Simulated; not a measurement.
**Charge state 0 of Sc_i (6-fold void) in MgSc2S4 (Fd-3m)**

One charge state (0) of a self-interstitial in MgSc2S4 (Fd-3m), run in a cell of 56 host atoms with 1 Sc put in.

Main program and level: unnamed code; plane-wave PAW DFT, PBEsol; relaxation and single points of a defect supercell.

### Step 1. Starting point

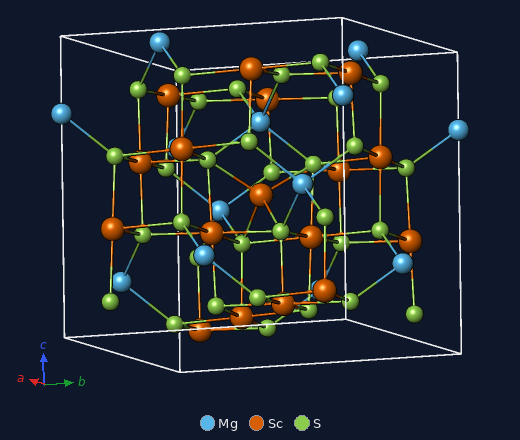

The starting structure, seen slightly off an axis (magnesium blue, scandium orange, sulfur green). Some periodic images of atoms are drawn too.

The cell holds 57 atoms: 8 Mg, 17 Sc and 32 S. Cell: a = 10.581 Å, b = 10.581 Å, c = 10.581 Å, α = 90.0°, β = 90.0°, γ = 90.0°. It derives from MgSc2S4 (space group Fd-3m). Nearest the centre at fractional (0.250, 0.250, 0.008): Sc57 at 0.00 Å, S49 at 2.30 Å, S29 at 2.30 Å, S25 at 2.30 Å, S53 at 2.30 Å, Sc21 at 2.34 Å, Sc17 at 2.34 Å, Mg5 at 2.56 Å.

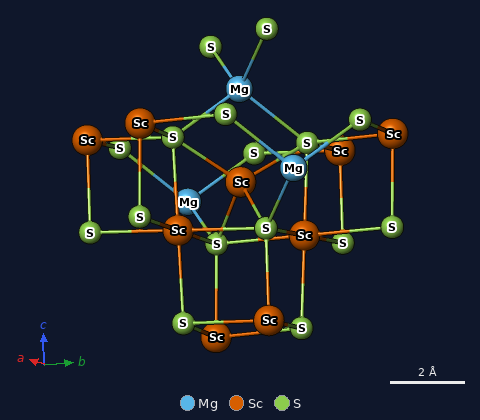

The atoms within 5 Å of the centre.

The host's dielectric constants go in as inputs: 6.61 for the electrons alone, 15.67 with the ions, from a response run on this crystal (DFPT, PBEsol) at that run's own cell.

The cell's shortest repeat is 10.6 Å.

Spin is on, and the cell's moment is fixed at 1 μB.

### Step 2. Geometry, PBEsol

Random displacements of about 0.05 Å break the site symmetry at the start, so that the relaxation can reach a distorted minimum if there is one. Forces are taken at one point at (¼, ¼, ¼). The electron count is odd, so at least one spin is unpaired; this run locks the moment at 1 μB.

File q0_M1.relax/input.yaml:

```yaml
crystal:
  lattice:
    - [10.58071308, 0.0, 0.0]
    - [0.0, 10.58071308, 0.0]
    - [0.0, 0.0, 10.58071308]
  atoms:
    - { symbol: Mg, position: [0.0, 0.0, 0.0] }
    - { symbol: Mg, position: [0.0, 0.5, 0.5] }
    - { symbol: Mg, position: [0.5, 0.0, 0.5] }
    - { symbol: Mg, position: [0.5, 0.5, 0.0] }
    - { symbol: Mg, position: [0.25, 0.25, 0.25] }
    - { symbol: Mg, position: [0.25, 0.75, 0.75] }
    - { symbol: Mg, position: [0.75, 0.25, 0.75] }
    - { symbol: Mg, position: [0.75, 0.75, 0.25] }
    - { symbol: Sc, position: [0.125, 0.125, 0.625] }
    - { symbol: Sc, position: [0.125, 0.625, 0.125] }
    - { symbol: Sc, position: [0.625, 0.125, 0.125] }
    - { symbol: Sc, position: [0.625, 0.625, 0.625] }
    - { symbol: Sc, position: [0.375, 0.375, 0.625] }
    - { symbol: Sc, position: [0.375, 0.875, 0.125] }
    - { symbol: Sc, position: [0.875, 0.375, 0.125] }
    - { symbol: Sc, position: [0.875, 0.875, 0.625] }
    - { symbol: Sc, position: [0.375, 0.125, 0.875] }
    - { symbol: Sc, position: [0.375, 0.625, 0.375] }
    - { symbol: Sc, position: [0.875, 0.125, 0.375] }
    - { symbol: Sc, position: [0.875, 0.625, 0.875] }
    - { symbol: Sc, position: [0.125, 0.375, 0.875] }
    - { symbol: Sc, position: [0.125, 0.875, 0.375] }
    - { symbol: Sc, position: [0.625, 0.375, 0.375] }
    - { symbol: Sc, position: [0.625, 0.875, 0.875] }
    - { symbol: S, position: [0.38308278, 0.11691722, 0.11691722] }
    - { symbol: S, position: [0.38308278, 0.61691722, 0.61691722] }
    - { symbol: S, position: [0.88308278, 0.11691722, 0.61691722] }
    - { symbol: S, position: [0.88308278, 0.61691722, 0.11691722] }
    - { symbol: S, position: [0.36691722, 0.36691722, 0.86691722] }
    - { symbol: S, position: [0.36691722, 0.86691722, 0.36691722] }
    - { symbol: S, position: [0.86691722, 0.36691722, 0.36691722] }
    - { symbol: S, position: [0.86691722, 0.86691722, 0.86691722] }
    - { symbol: S, position: [0.36691722, 0.13308278, 0.63308278] }
    - { symbol: S, position: [0.36691722, 0.63308278, 0.13308278] }
    - { symbol: S, position: [0.86691722, 0.13308278, 0.13308278] }
    - { symbol: S, position: [0.86691722, 0.63308278, 0.63308278] }
    - { symbol: S, position: [0.11691722, 0.11691722, 0.38308278] }
    - { symbol: S, position: [0.11691722, 0.61691722, 0.88308278] }
    - { symbol: S, position: [0.61691722, 0.11691722, 0.88308278] }
    - { symbol: S, position: [0.61691722, 0.61691722, 0.38308278] }
    - { symbol: S, position: [0.38308278, 0.38308278, 0.38308278] }
    - { symbol: S, position: [0.38308278, 0.88308278, 0.88308278] }
    - { symbol: S, position: [0.88308278, 0.38308278, 0.88308278] }
    - { symbol: S, position: [0.88308278, 0.88308278, 0.38308278] }
    - { symbol: S, position: [0.13308278, 0.36691722, 0.63308278] }
    - { symbol: S, position: [0.13308278, 0.86691722, 0.13308278] }
    - { symbol: S, position: [0.63308278, 0.36691722, 0.13308278] }
    - { symbol: S, position: [0.63308278, 0.86691722, 0.63308278] }
    - { symbol: S, position: [0.13308278, 0.13308278, 0.86691722] }
    - { symbol: S, position: [0.13308278, 0.63308278, 0.36691722] }
    - { symbol: S, position: [0.63308278, 0.13308278, 0.36691722] }
    - { symbol: S, position: [0.63308278, 0.63308278, 0.86691722] }
    - { symbol: S, position: [0.11691722, 0.38308278, 0.11691722] }
    - { symbol: S, position: [0.11691722, 0.88308278, 0.61691722] }
    - { symbol: S, position: [0.61691722, 0.38308278, 0.61691722] }
    - { symbol: S, position: [0.61691722, 0.88308278, 0.11691722] }
  supercell: [1, 1, 1]
  defects: [{ interstitial: { symbol: Sc, position: [0.25, 0.25, 0.007651] } }]
basis:
  ecutwfc: 420
  xc_grid: 2
hamiltonian:
  xc: pbesol
kpoints:
  mp_grid: { grid: [1, 1, 1], shift: [0.25, 0.25, 0.25] }
magnetization:
  spin_polarized: true
  initial_magnetization: 1
  spin_locking: { lock_magnetization: hard }
scf:
  occupations: { method: fixed }
  max_iter: 80
output:
  forces: true
  charged_corrections: { epsilon: 6.61, static_epsilon: 15.67 }
relax:
  f_tol: 0.02
  max_steps: 80
  random_displacement: { amplitude: 0.05, seed: 4531 }
checkpoint:
  write: "../q0_M1.relax.run"
  compress: false
  write_wavefunctions: true
  write_every: 100000
```

Started as:

```sh
dft run input.yaml --threads 4 --pin off --max-ram 14131MiB --backend cpu --events-out ev --progress --plain --runs-dir out
```

Numbers of over 12 decimals in the logs are rounded to 6 here.

What it wrote:

```text
[... repeated set-up lines and file paths are left out, and long positions are rounded to six places ...]
Engine: dft, aarch64-unknown-linux-gnu
Pseudopotentials: kind: paw
Pseudopotential: Mg, paw, valence charge 10, recommended cutoff 420 eV (normal), Mg.paw
Pseudopotential: Sc, paw, valence charge 11, recommended cutoff 420 eV (normal), Sc.paw
Pseudopotential: S, paw, valence charge 6, recommended cutoff 420 eV (normal), S.paw
Functional definition: PBEsol
  exchange = pbesol_x
  correlation = pbesol_c
Crystal: 57 atoms, lattice volume = 1184.527 Å³
Basis set: ecut = 420 eV, 23031 PW (Γ), exchange–correlation on 144×144×144 points (8 copies of the dense FFT grid, shifted against one another)
Bands: 287, of which v1, the nominal top of the filled ones, is band 230 counted from 1 (229 counted from 0)
Symmetry: 1 space group operations
k-points: 1
Non-local potential: Mg, projectors of the file, l = 0: 3, l = 1: 2, l = 2: 1
Non-local potential: Sc, projectors of the file, l = 0: 3, l = 1: 2, l = 2: 3, l = 3: 1
Non-local potential: S, projectors of the file, l = 0: 2, l = 1: 2, l = 2: 2
PAW form: soft (Blöchl's): semilocal exchange-correlation on the pseudo side does not see the compensation charge
PAW frozen core: Mg, regenerated for the run's functional, and the local potential with it (the file was generated under x = pbe(κ = 0.804, μ = 0.219515), c = pbe(β = 0.066725))
PAW frozen core: Sc, regenerated for the run's functional, and the local potential with it (the file was generated under x = pbe(κ = 0.804, μ = 0.219515), c = pbe(β = 0.066725))
PAW frozen core: S, regenerated for the run's functional, and the local potential with it (the file was generated under x = pbe(κ = 0.804, μ = 0.219515), c = pbe(β = 0.066725))
PAW one-centre angular grid: Mg, 110 points (default); XC on 64 Gauss nodes
PAW one-centre angular grid: Sc, 590 points (default); XC on 64 Gauss nodes
PAW one-centre angular grid: S, 110 points (default); XC on 64 Gauss nodes
Initial density: superposition of atomic densities (chi_scale 0.1, normalization cell, long waves kept (reshape's long-wave potential 0.18 eV rms))
Starting moments: Σ|m| = 1 μB on 57 of 57 sites
Initial wavefunctions: pseudopotential atomic-orbital guess
Functional: x = pbesol(κ = 0.804, μ = 0.123457), c = pbesol(β = 0.046)
SCF iter   1: F=—  HF=-79623.940574 eV  |F-HF|=—  |Δ(HF+E_count)|=         —  Δρ=3.79e-2 (↑3.79e-2 ↓3.56e-2)  dr2=2.40e2  dr2_m=5.77e-2  M=1.000 μB ∫|m|=1.010 μB  β_m=0.30  ethr=3.10e-3  ⟨swp⟩=3.0  Hψ=1530  notcnv=0  defer=110
preconditioner: auto → Resta (q_TF=auto, 2.330 Å⁻¹)  ε∞=7.2  [insulator: Δε(μ)=0.043 eV  Ē_g=6.962 eV  n_scr=250 (ndim 8)  ℏωp=17.4 eV  f_vac=0.000  ε∞_Penn≈7.2]
spin=Collinear: Resta preconditioning applied to the charge; magnetization (m = ρ↑ − ρ↓) channel mixes plain (no charge-response kernel on spin).
SCF iter   2: F=—  HF=-79608.417105 eV  |F-HF|=—  |Δ(HF+E_count)|=    1.55e1  Δρ=1.63e-2 (↑1.63e-2 ↓1.62e-2)  dr2=2.47e1  dr2_m=1.62e-2  M=1.000 μB ∫|m|=1.015 μB  β_m=0.29  ethr=3.10e-3  ⟨swp⟩=4.0  Hψ=1056  notcnv=0  defer=107
SCF iter   3: F=—  HF=-79605.583793 eV  |F-HF|=—  |Δ(HF+E_count)|=    2.83e0  Δρ=1.10e-2 (↑1.07e-2 ↓1.10e-2)  dr2=9.91e0  dr2_m=2.14e-2  M=1.000 μB ∫|m|=1.023 μB  β_m=0.60  ethr=3.10e-3  ⟨swp⟩=3.0  Hψ=1046  notcnv=0  defer=106
SCF iter   4: F=—  HF=-79604.164297 eV  |F-HF|=—  |Δ(HF+E_count)|=    1.42e0  Δρ=8.46e-3 (↑8.46e-3 ↓6.33e-3)  dr2=5.20e0  dr2_m=2.70e-2  M=1.000 μB ∫|m|=1.124 μB  β_m=0.54  ethr=2.16e-3  ⟨swp⟩=3.0  Hψ=1065  notcnv=0  defer=109
SCF iter   5: F=—  HF=-79603.545595 eV  |F-HF|=—  |Δ(HF+E_count)|=   6.19e-1  Δρ=2.72e-3 (↑2.72e-3 ↓2.29e-3)  dr2=5.58e-1  dr2_m=3.44e-3  M=1.000 μB ∫|m|=1.159 μB  β_m=0.62  ethr=1.13e-3  ⟨swp⟩=4.0  Hψ=758  notcnv=0  defer=110
SCF iter   6: F=—  HF=-79603.515896 eV  |F-HF|=—  |Δ(HF+E_count)|=   2.97e-2  Δρ=1.17e-3 (↑1.17e-3 ↓9.88e-4)  dr2=5.86e-2  dr2_m=2.49e-3  M=1.000 μB ∫|m|=1.175 μB  β_m=0.75  ethr=1.22e-4  ⟨swp⟩=2.0  Hψ=884  notcnv=0  defer=111
SCF iter   7: F=—  HF=-79603.535493 eV  |F-HF|=—  |Δ(HF+E_count)|=   1.96e-2  Δρ=9.26e-4 (↑9.26e-4 ↓5.14e-4)  dr2=4.48e-2  dr2_m=1.55e-3  M=1.000 μB ∫|m|=1.175 μB  β_m=0.80  ethr=1.28e-5  ⟨swp⟩=4.0  Hψ=901  notcnv=0  defer=111
SCF iter   8: F=—  HF=-79603.545674 eV  |F-HF|=—  |Δ(HF+E_count)|=   1.02e-2  Δρ=1.15e-3 (↑1.15e-3 ↓4.72e-4)  dr2=7.77e-2  dr2_m=1.64e-3  M=1.000 μB ∫|m|=1.200 μB  β_m=0.62  ethr=9.76e-6  ⟨swp⟩=4.5  Hψ=902  notcnv=0  defer=111
SCF iter   9: F=—  HF=-79603.541482 eV  |F-HF|=—  |Δ(HF+E_count)|=   4.19e-3  Δρ=3.59e-4 (↑3.59e-4 ↓1.32e-4)  dr2=4.32e-3  dr2_m=3.02e-4  M=1.000 μB ∫|m|=1.196 μB  β_m=0.75  ethr=9.76e-6  ⟨swp⟩=3.5  Hψ=755  notcnv=0  defer=111
SCF iter  10: F=—  HF=-79603.543579 eV  |F-HF|=—  |Δ(HF+E_count)|=   2.10e-3  Δρ=1.94e-4 (↑1.94e-4 ↓8.98e-5)  dr2=6.20e-4  dr2_m=1.60e-4  M=1.000 μB ∫|m|=1.212 μB  β_m=0.82  ethr=9.42e-7  ⟨swp⟩=2.0  Hψ=993  notcnv=0  defer=111
SCF iter  11: F=—  HF=-79603.544099 eV  |F-HF|=—  |Δ(HF+E_count)|=   5.20e-4  Δρ=1.43e-4 (↑1.43e-4 ↓9.74e-5)  dr2=1.84e-4  dr2_m=1.33e-4  M=1.000 μB ∫|m|=1.235 μB  β_m=0.91  ethr=1.35e-7  ⟨swp⟩=3.0  Hψ=898  notcnv=0  defer=111
SCF iter  12: F=—  HF=-79603.544628 eV  |F-HF|=—  |Δ(HF+E_count)|=   5.29e-4  Δρ=1.41e-4 (↑1.41e-4 ↓9.99e-5)  dr2=2.74e-4  dr2_m=1.31e-4  M=1.000 μB ∫|m|=1.272 μB  β_m=0.96  ethr=4.00e-8  ⟨swp⟩=3.5  Hψ=1265  notcnv=0  defer=111
SCF iter  13: F=—  HF=-79603.545200 eV  |F-HF|=—  |Δ(HF+E_count)|=   5.72e-4  Δρ=1.25e-4 (↑1.25e-4 ↓7.47e-5)  dr2=3.37e-4  dr2_m=7.03e-5  M=1.000 μB ∫|m|=1.315 μB  β_m=0.30  ethr=4.00e-8  ⟨swp⟩=4.0  Hψ=927  notcnv=0  defer=111
SCF iter  14: F=—  HF=-79603.545453 eV  |F-HF|=—  |Δ(HF+E_count)|=   2.52e-4  Δρ=6.38e-5 (↑6.38e-5 ↓5.65e-5)  dr2=5.54e-5  dr2_m=2.74e-5  M=1.000 μB ∫|m|=1.353 μB  β_m=0.76  ethr=4.00e-8  ⟨swp⟩=3.0  Hψ=920  notcnv=0  defer=111
SCF iter  15: F=—  HF=-79603.545499 eV  |F-HF|=—  |Δ(HF+E_count)|=   4.63e-5  Δρ=4.87e-5 (↑4.87e-5 ↓3.14e-5)  dr2=1.49e-5  dr2_m=1.46e-5  M=1.000 μB ∫|m|=1.414 μB  β_m=0.88  ethr=1.21e-8  ⟨swp⟩=4.0  Hψ=1385  notcnv=0  defer=111
SCF iter  16: F=—  HF=-79603.545576 eV  |F-HF|=—  |Δ(HF+E_count)|=   7.69e-5  Δρ=1.22e-5 (↑1.22e-5 ↓1.01e-5)  dr2=1.18e-5  dr2_m=2.05e-7  M=1.000 μB ∫|m|=1.383 μB  β_m=0.82  ethr=2.18e-9  ⟨swp⟩=5.5  Hψ=1839  notcnv=0
SCF iter  17: F=—  HF=-79603.545576 eV  |F-HF|=—  |Δ(HF+E_count)|=   7.44e-8  Δρ=8.25e-6 (↑8.25e-6 ↓5.72e-6)  dr2=1.44e-6  dr2_m=3.41e-7  M=1.000 μB ∫|m|=1.384 μB  β_m=0.79  ethr=2.18e-9  ⟨swp⟩=4.0  Hψ=1405  notcnv=0
[...]
relax step  30: F+E_penalty+E_count = -79609.19515258 eV  Δ(F+E_penalty+E_count) = -2.216e-1 eV  max|allowed force component| = 1.913e-1 eV/Å  Δτ_max = 0.2000 Å  (7 SCF iters, dr2 threshold 7.03e-5 eV, accepted)
relax step  31: F+E_penalty+E_count = -79609.20913650 eV  Δ(F+E_penalty+E_count) = -1.398e-2 eV  max|allowed force component| = 3.542e-1 eV/Å  Δτ_max = 0.1533 Å  (10 SCF iters, dr2 threshold 9.23e-6 eV, accepted)
relax step  32: F+E_penalty+E_count = -79609.24709407 eV  Δ(F+E_penalty+E_count) = -3.796e-2 eV  max|allowed force component| = 1.790e-1 eV/Å  Δτ_max = 0.1108 Å  (7 SCF iters, dr2 threshold 3.16e-5 eV, accepted)
relax step  33: F+E_penalty+E_count = -79609.25471666 eV  Δ(F+E_penalty+E_count) = -7.623e-3 eV  max|allowed force component| = 7.378e-2 eV/Å  Δτ_max = 0.0377 Å  (7 SCF iters, dr2 threshold 8.18e-6 eV, accepted)
relax step  34: F+E_penalty+E_count = -79609.25793207 eV  Δ(F+E_penalty+E_count) = -3.215e-3 eV  max|allowed force component| = 2.758e-2 eV/Å  Δτ_max = 0.0159 Å  (7 SCF iters, dr2 threshold 9.25e-7 eV, accepted)
relax step  35: F+E_penalty+E_count = -79609.25788574 eV  Δ(F+E_penalty+E_count) = +4.633e-5 eV  max|allowed force component| = 2.296e-2 eV/Å  Δτ_max = 0.0099 Å  (8 SCF iters, rejected (line search))
relax step  36: F+E_penalty+E_count = -79609.25793215 eV  Δ(F+E_penalty+E_count) = -8.065e-8 eV  max|allowed force component| = 2.768e-2 eV/Å  Δτ_max = 0.0000 Å  (8 SCF iters, accepted)
relax step  37: F+E_penalty+E_count = -79609.25788415 eV  Δ(F+E_penalty+E_count) = +4.800e-5 eV  max|allowed force component| = 2.305e-2 eV/Å  Δτ_max = 0.0099 Å  (8 SCF iters, rejected (line search))
SCF iter   1: F=—  HF=-79609.257415 eV  |F-HF|=—  |Δ(HF+E_count)|=         —  Δρ=1.46e-4 (↑1.41e-4 ↓1.46e-4)  dr2=7.80e-4  dr2_m=3.36e-6  M=1.000 μB ∫|m|=1.123 μB  β_m=0.30  ethr=1.97e-6  ⟨swp⟩=5.0  Hψ=1059  notcnv=0  defer=111
SCF iter   2: F=—  HF=-79609.257360 eV  |F-HF|=—  |Δ(HF+E_count)|=   5.50e-5  Δρ=1.05e-4 (↑9.98e-5 ↓1.05e-4)  dr2=3.36e-4  dr2_m=1.24e-6  M=1.000 μB ∫|m|=1.123 μB  β_m=0.59  ethr=1.70e-7  ⟨swp⟩=1.0  Hψ=614  notcnv=0  defer=110
SCF iter   3: F=—  HF=-79609.257360 eV  |F-HF|=—  |Δ(HF+E_count)|=   4.74e-7  Δρ=4.06e-5 (↑4.06e-5 ↓2.99e-5)  dr2=1.24e-4  dr2_m=1.03e-6  M=1.000 μB ∫|m|=1.123 μB  β_m=0.53  ethr=7.31e-8  ⟨swp⟩=2.0  Hψ=877  notcnv=0  defer=106
SCF iter   4: F=—  HF=-79609.257344 eV  |F-HF|=—  |Δ(HF+E_count)|=   1.60e-5  Δρ=9.88e-6 (↑9.88e-6 ↓9.34e-6)  dr2=6.79e-6  dr2_m=1.95e-8  M=1.000 μB ∫|m|=1.123 μB  β_m=0.66  ethr=2.71e-8  ⟨swp⟩=2.0  Hψ=661  notcnv=0  defer=106
SCF iter   5: F=—  HF=-79609.258293 eV  |F-HF|=—  |Δ(HF+E_count)|=   9.49e-4  Δρ=5.34e-6 (↑5.34e-6 ↓4.40e-6)  dr2=2.66e-6  dr2_m=8.51e-9  M=1.000 μB ∫|m|=1.123 μB  β_m=0.64  ethr=1.48e-9  ⟨swp⟩=2.0  Hψ=877  notcnv=0  defer=106
SCF iter   6: F=—  HF=-79609.258293 eV  |F-HF|=—  |Δ(HF+E_count)|=   5.93e-8  Δρ=2.31e-6 (↑2.31e-6 ↓1.88e-6)  dr2=5.15e-7  dr2_m=1.84e-9  M=1.000 μB ∫|m|=1.123 μB  β_m=0.67  ethr=5.81e-10  ⟨swp⟩=2.0  Hψ=775  notcnv=0  defer=106
SCF iter   7: F=—  HF=-79609.258293 eV  |F-HF|=—  |Δ(HF+E_count)|=   3.94e-8  Δρ=1.23e-6 (↑1.23e-6 ↓1.04e-6)  dr2=1.38e-7  dr2_m=3.75e-10  M=1.000 μB ∫|m|=1.123 μB  β_m=0.67  ethr=1.12e-10  ⟨swp⟩=2.5  Hψ=891  notcnv=0  defer=106
SCF iter   8: F=-79609.258293 eV  HF=-79609.258293 eV  |F-HF|=1.35e-8  |Δ(HF+E_count)|=   1.22e-8  Δρ=5.74e-7 (↑5.74e-7 ↓4.69e-7)  dr2=2.86e-8  dr2_m=1.05e-10  M=1.000 μB ∫|m|=1.123 μB  ethr=2.18e-11  ⟨swp⟩=4.0  Hψ=1447  notcnv=0
SCF 38 converged in 8 iterations: F = -79609.258293 eV  dr2 = 2.86e-8
relax step  38: F+E_penalty+E_count = -79609.25829347 eV  Δ(F+E_penalty+E_count) = -3.613e-4 eV  max|allowed force component| = 5.072e-3 eV/Å  Δτ_max = 0.0049 Å  (8 SCF iters, accepted)
NSCF: frozen V_eff on 1 k-points
the band table was solved once a step of the walk had ended and its energy, with any forces and stress, was formed, with the checks that follow a solve (2462 applications of the Hamiltonian). They found nothing against the state; [...]
SCF converged after 8 iterations
Stability checked in part: among states of this total moment the steps that led to this state did not find it unstable. No probe was made; neither looks for a lower state of another moment (fixed_total_moment; see scf.lower_state_search)
Magnetization: 1.0000 μB (230.0000 up, 229.0000 down)
Absolute magnetization: 1.1232 μB (∫|ρ↑−ρ↓|, with the PAW one-centre terms)
Spin contamination: 0.0044 ħ² per cell (⟨S²⟩ above its minimum at these occupations)
Per-site moments (μB) at R_I (Å): [(0.000259473, 1.005577), (0.000629623, 1.003722), (-0.000185452, 0.953745), [... 54 left out ...]
Free energy (F): -79609.258293 eV
Harris-Foulkes:  -79609.258293 eV  (|F-HF|=1.35e-8)
Internal energy: -79609.258293 eV  (E = F + TS)
E sigma→0 (E₀):  -79609.258293 eV
Fermi energy:    7.969440 (↑ 7.969440, ↓ 7.924975) eV
--- Per-component energies (eV) ---
  E_band       = -5882.703771
  E_kinetic    = 8508.329218
  E_local      = -34140.330136  (includes V_loc(G=0)·N_el)
  E_nonlocal   = 3063.502708
  E_hartree    = 12170.576890
  E_xc         = -5103.505079
  E_vxc        = -5333.335929  (∫ρ·V_xc dr)
  E_paw        = -36774.939866  (= ΣΔE_a)
  E_vpaw       = -2322.022916  (= ΣTr[D̂ρ^β])
  E_aug_tail   = 0.000202  (compensation charges beyond the density's cutoff)
  E_ewald      = -27337.538933
  E_core_change = 4.646701  (= ΣΔE_core)
  E_smearing   = -0.000000  (= −TS)
  E_closure    = -0.000000  (closes the sum)
  Σ components = -79609.258293   (vs F -79609.258293, Δ=0.00e0)
--- Forces (eV/Å), atoms counted from 1 ---
  atom   1  Mg    -0.00024150    -0.00040644    -0.00047619
  atom   2  Mg    -0.00029706     0.00168483     0.00003729
  [... 1 atom left out ...]
  atom   4  Mg     0.00356044    -0.00301422    -0.00186443
  atom   5  Mg     0.00097564    -0.00348507     0.00104639
  [... 11 atoms left out ...]
  atom  17  Sc    -0.00091672    -0.00071543    -0.00026613
  [... 3 atoms left out ...]
  atom  21  Sc    -0.00147744    -0.00004867    -0.00109335
  [... 3 atoms left out ...]
  atom  25  S     -0.00008714     0.00072595    -0.00048963
  [... 3 atoms left out ...]
  atom  29  S      0.00191536     0.00138634    -0.00051786
  [... 19 atoms left out ...]
  atom  49  S     -0.00058646    -0.00213170     0.00016614
  [... 3 atoms left out ...]
  atom  53  S      0.00091718    -0.00028846    -0.00046523
  [... 3 atoms left out ...]
  atom  57  Sc     0.00079459     0.00507176    -0.00087806
  max |Σ_I F_I| component: 1.04e-5 eV/Å
--- Band table (eV) ---
  k-point 0 ↑: bands = ["-68.6901", "-68.2271", "-68.1733", "-68.0611", [... 279 left out ...] "10.3013", "10.3357", "10.3656", "10.3877"]
  k-point 0 ↓: bands = ["-68.6902", "-68.2271", "-68.1735", "-68.0610", [... 279 left out ...] "10.3192", "10.3531", "10.3828", "10.4133"]
--- Relaxed structure (38 steps of the walk, 36 accepted, 0 SCFs on fresh bases) ---
  F+E_penalty+E_count = -79609.25829347 eV   max|allowed force component| = 5.072e-3 eV/Å
  atoms:
    - { symbol: Mg, position: [-0.000606, 0.003310, -0.000399] }
    - { symbol: Mg, position: [-0.000848, 0.495951, 0.492843] }
    [... 1 atom left out ...]
    - { symbol: Mg, position: [0.514288, 0.519678, -0.022506] }
    - { symbol: Mg, position: [0.336805, 0.140495, 0.354974] }
    [... 11 atoms left out ...]
    - { symbol: Sc, position: [0.370540, 0.124198, 0.870418] }
    [... 3 atoms left out ...]
    - { symbol: Sc, position: [0.119449, 0.374801, 0.874559] }
    [... 3 atoms left out ...]
    - { symbol: S, position: [0.369534, 0.120546, 0.118307] }
    [... 3 atoms left out ...]
    - { symbol: S, position: [0.364935, 0.369286, 0.877068] }
    [... 19 atoms left out ...]
    - { symbol: S, position: [0.130786, 0.132887, 0.861656] }
    [... 3 atoms left out ...]
    - { symbol: S, position: [0.113867, 0.375585, 0.119952] }
    [... 3 atoms left out ...]
    - { symbol: Sc, position: [0.350559, 0.362802, 0.131540] }
```

Wall time 24 min (4 threads of Arm Neoverse V1, shared host); peak memory 3.5 GiB.

(Continued in part 2 of 2.)

[Logs are printed without paths, hosts, clocks, repeated set-up lines and the standing remarks that a program may print on its own settings, such as how far it seeks lower states.]

[Hosts, paths, dates, database ids (printed as entryN), source tags and the programs' standing remarks are cut or masked in the printed files.]

[A defect's name tells the site on which it was built; relaxed atoms can leave that site.]

[For some hosts the program warned that the k-mesh of the response run may be too coarse for force constants and the static dielectric constant; such warnings are not shown here.]
